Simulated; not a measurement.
# Run report: Rh³⁺, atomic calculation

System: Rh³⁺ (Z = 45, 42 electrons) in the configuration [Kr] 4d6 (high spin).
Method: scalar-relativistic Kohn-Sham, PBE, spin-polarised, spherical densities, finite nucleus (the in-house radial solver).

The program's output:
```
1s      1   1.0000        -847.97443574
2s      1   1.0000        -124.10684872
2p      1   3.0000        -111.36444782
3s      1   1.0000         -23.28615887
3p      1   3.0000         -19.09852038
3d      1   5.0000         -12.40622104
4s      1   1.0000          -4.40202228
4p      1   3.0000          -3.21171100
4d      1   5.0000          -1.50068511
5s      1   0.0000          -1.11542243
5p      1   0.0000          -0.85014474
1s      2   1.0000        -847.97473394
2s      2   1.0000        -124.08103538
2p      2   3.0000        -111.34502959
3s      2   1.0000         -23.27332515
3p      2   3.0000         -19.08379501
3d      2   5.0000         -12.38290718
4s      2   1.0000          -4.28743186
4p      2   3.0000          -3.09122741
4d      2   1.0000          -1.38065203
5s      2   0.0000          -1.05249694
5p      2   0.0000          -0.80080937
Etot -4781.964292809927
Ekin 4952.451931091895
Encl -11486.872138219278
Eh 1889.9656415838015
Exc -137.50972726634615
err 7.736339747805836e-09
it 14
```

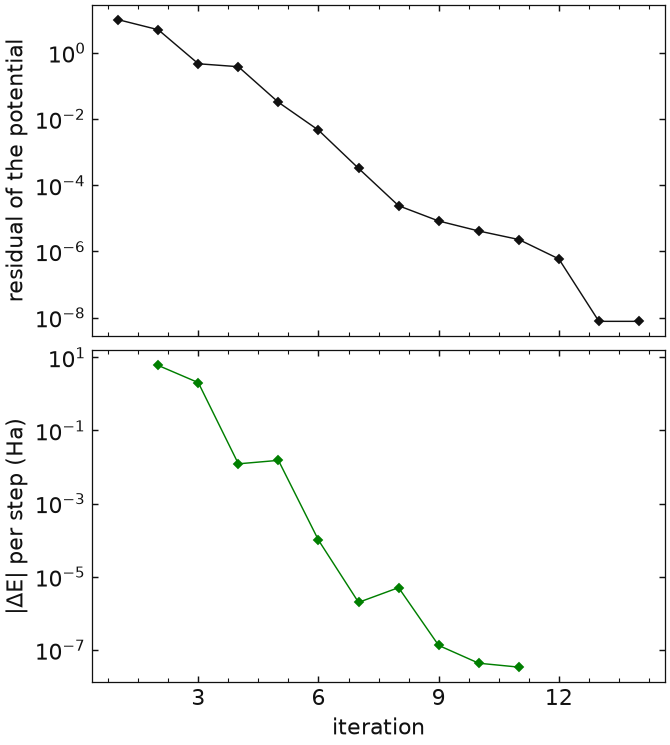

Figure 1. Convergence: residual of the potential and change of the energy from step to step (the smallest changes aren't drawn) against the iteration. The residual falls almost steadily, with no more than small rises or pauses. It goes from 10 to 7.7×10⁻⁹ in 14 steps.

Orbitals:

| orbital | occupation | energy (eV) | ⟨r⟩ (bohr) | outer maximum (bohr) |
| --- | --- | --- | --- | --- |
| 1s down | 1 | −23074.6 | 0.03263 | 0.0212 |
| 1s up | 1 | −23074.6 | 0.03263 | 0.0212 |
| 2s up | 1 | −3377.1 | 0.1419 | 0.120 |
| 2s down | 1 | −3376.4 | 0.1419 | 0.120 |
| 2p up | 3 | −3030.4 | 0.1237 | 0.0958 |
| 2p down | 3 | −3029.9 | 0.1237 | 0.0958 |
| 3s up | 1 | −633.649 | 0.3906 | 0.351 |
| 3s down | 1 | −633.299 | 0.3906 | 0.351 |
| 3p up | 3 | −519.697 | 0.3905 | 0.345 |
| 3p down | 3 | −519.297 | 0.3904 | 0.345 |
| 3d up | 5 | −337.590 | 0.3703 | 0.291 |
| 3d down | 5 | −336.956 | 0.3702 | 0.291 |
| 4s up | 1 | −119.785 | 0.9742 | 0.881 |
| 4s down | 1 | −116.667 | 0.9708 | 0.878 |
| 4p up | 3 | −87.395 | 1.065 | 0.942 |
| 4p down | 3 | −84.117 | 1.063 | 0.938 |
| 4d up | 5 | −40.836 | 1.361 | 1.11 |
| 4d down | 1 | −37.569 | 1.379 | 1.11 |
| 5s up | 0 | −30.352 | 2.436 | 2.21 |
| 5s down | 0 | −28.640 | 2.492 | 2.25 |
| 5p up | 0 | −23.134 | 2.828 | 2.56 |
| 5p down | 0 | −21.791 | 2.902 | 2.61 |

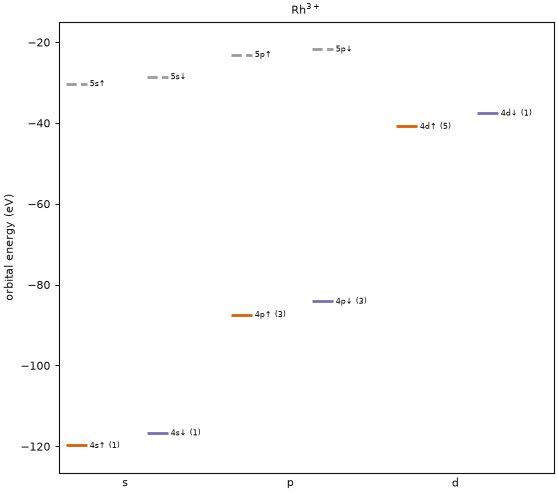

Figure 2. The outer levels are drawn (occupations in brackets, up spins at the left of each column and down spins at the right, empty levels dashed). The highest occupied level is 4d down at −37.6 eV. From the top down the occupied levels run 4d down (−37.6 eV), 4d up (−40.8 eV), 4p down (−84.1 eV), 4p up (−87.4 eV), 4s down (−116.7 eV), 4s up (−119.8 eV). The lowest empty level drawn is 5s up at −30.4 eV. The largest exchange splitting (down less up) among the shells drawn in both spins is that of 4p, 3.28 eV.

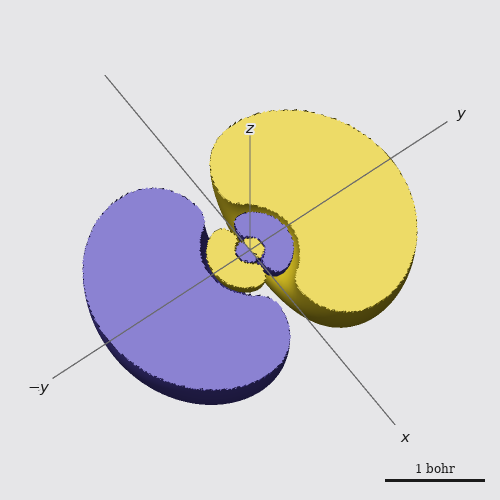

Figure 3. The 4p(y) orbital of up spin. The radial function comes from the spherical calculation and is multiplied by a real spherical harmonic; the overall sign is chosen so that the largest lobe of P(r) is positive; at the scalar-relativistic level it is the large component. The surface of constant |ψ| that holds about 90 % of the electron is drawn, yellow where ψ is positive and blue where it is negative, with the half in front of the xy plane cut away and the cut face painted. It has the nodal plane xz and 2 radial nodes, at r = 0.147 and 0.472 bohr. The outermost maximum of P² lies at 0.942 bohr, ⟨r⟩ = 1.07 bohr, 90 % of the charge lies within 1.57 bohr, and the eigenvalue is −87.4 eV, with 3 electrons in the shell for this spin.

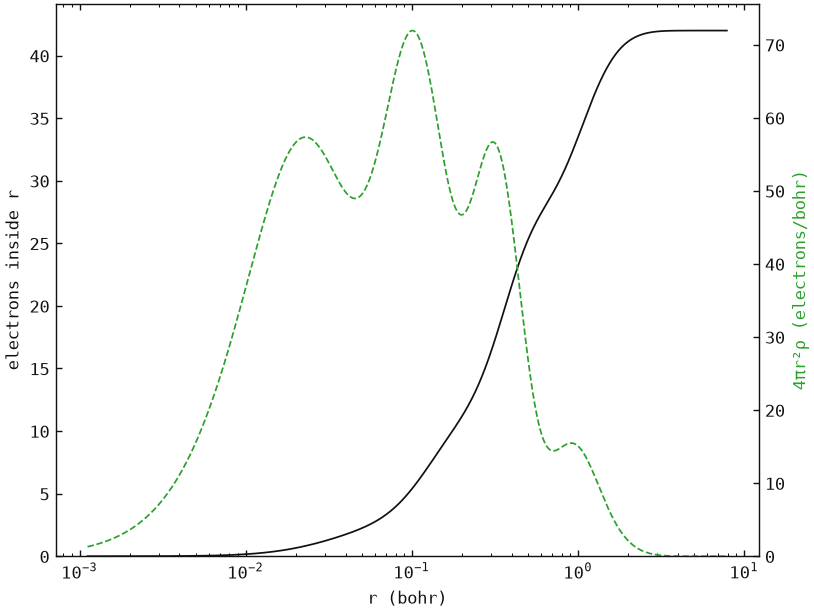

Figure 4. The number of electrons inside radius r (solid) and the radial density 4πr²ρ (dashed). The count levels off at 42 electrons. Half of them lie within 0.387 bohr, 90 % within 1.35 bohr and 99 % within 2.31 bohr. The radial density has minima at 0.0454, 0.199 and 0.712 bohr, where the count stands at 2.0, 11.1 and 29.1; these part the shells that the density resolves.

The input:
```
Z 45
configuration [Kr] 4d6 5s0 5p0
relativity scalar-relativistic
functional pbe,pbe
spin polarised
nucleus finite rms 4.4945 fm
c 137.035999084
```

Energies in input and log are in hartree, lengths in bohr (the nuclear radius in fm).

The run was one of a batch that the task file lists, launched with:
```bash
python <driver script> task.json out
```

Results in brief:

- outcome: converged
- total energy: −4781.9643 hartree
- kinetic energy: 4952.4519 hartree
- electron–nucleus energy: −11486.8721 hartree
- Hartree energy: 1889.9656 hartree
- exchange–correlation energy: −137.509727 hartree
- radius at density 0.001 e/bohr³: 3.17 bohr
- SCF iterations: 14
- hardware: 1 CPU thread, shared host

Cost: the run behind this needed 0.25 s (wall time) on one thread (processor not recorded).
